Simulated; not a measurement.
# ε₂ of AgCl by r²SCAN, LDA and PBE

Chlorargyrite (AgCl), space group Fm3̄m (No. 225), with a = 5.470 Å. The same cell was run with r²SCAN, LDA and PBE on 8 × 8 × 8 k-points, for independent particles. The plot shows ε₂.

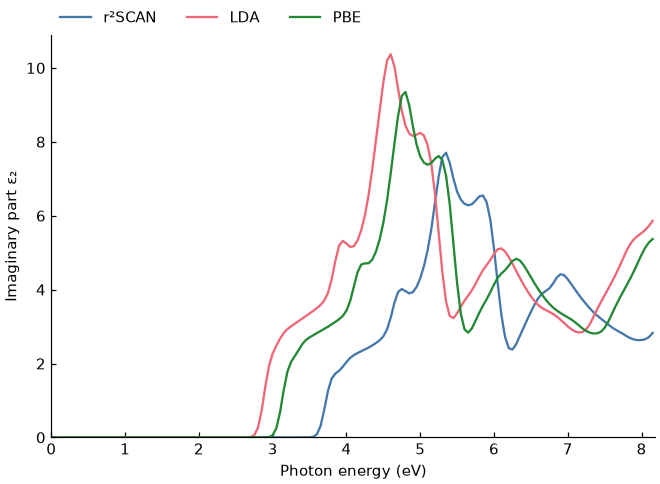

| functional | smallest vertical gap (eV) | ε∞ |
| --- | --- | --- |
| r²SCAN | 3.90 | 4.82 |
| LDA | 3.09 | 5.97 |
| PBE | 3.32 | 5.52 |

r²SCAN opens the widest vertical gap, 3.90 eV, 0.81 eV more than LDA, and has the lowest ε∞. Small bumps can be left over from the k-mesh. Excitons are missing, so measured absorption is stronger near its onset. Local fields are left out. With r²SCAN the smallest gap of all, 1.56 eV on the mesh, is indirect; the weak absorption that sets in there needs phonons and is missing here. All of these functionals as a rule give too small a gap.

Unless a measurement is named, the values are calculated.

Run times and hardware (SCF and optical response, AgCl, 2 atoms, k-mesh 7×7×7, dense mesh 8×8×8), all on 4 threads of Intel Xeon Platinum 8488C (Sapphire Rapids), shared host:

| level | cutoff | wall time |
| --- | --- | --- |
| PBE | 420 eV | 4 s |
| LDA | 420 eV | 4.3 s |
| r2SCAN | 500 eV | 5.9 s |
